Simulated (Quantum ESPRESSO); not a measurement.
# Ta: Eliashberg function

Ta in the cubic space group Im3̄m, a = 3.240 Å. Computed with LDA in Quantum ESPRESSO: phonons by linear response on 6 × 6 × 6 wavevectors and couplings interpolated to a 32 × 32 × 32 mesh.

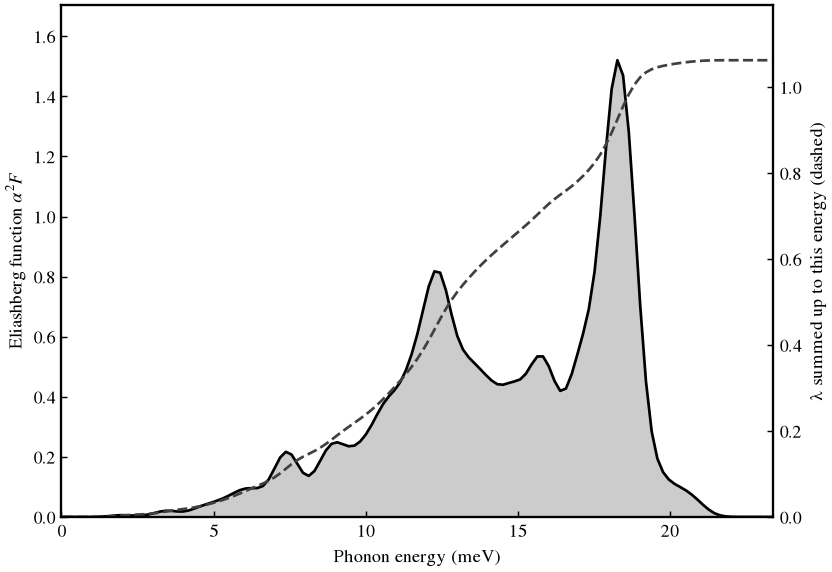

α²F counts the phonons at each energy, weighted by how strongly they scatter electrons at the Fermi level; λ is twice the integral of α²F(ω)/ω. The dashed line ends at λ = 1.06. Phonons under 13.1 meV supply half of it. The logarithmic mean of the phonon energies, weighted by the coupling, is 12.5 meV. With μ* = 0.1 for the Coulomb repulsion the Allen–Dynes formula turns these numbers into a superconducting transition near 12 K, an estimate that depends strongly on λ and μ*. The measured transition lies at 4.47 K. The density of states at the Fermi level is 0.58 per eV, spin and cell.

Spin–orbit coupling is left out; with Ta in the crystal it can change these values noticeably.

Measured cost of this study's runs, whether or not they are used above (LDA, Ta, 1 atom, k-mesh 12×12×12, cutoff 789.1 eV), all on 16 MPI ranks of Arm Neoverse V2, shared host:

| program | run | q-mesh | fine q-mesh | dense mesh | wall time |
| --- | --- | --- | --- | --- | --- |
| Quantum ESPRESSO's pw.x | SCF | – | – | – | 1.2 s |
| Quantum ESPRESSO's ph.x | phonons by linear response | 6×6×6 | – | – | 5.9 min |
| Quantum ESPRESSO's epw.x | Eliashberg function and coupling | 6×6×6 | 16×16×16 | 32×32×32 | 24 min |

Each time is that of one step. Some steps read the files of earlier runs, which need not all be listed here.

[This study's Quantum ESPRESSO runs used version 7.5.]
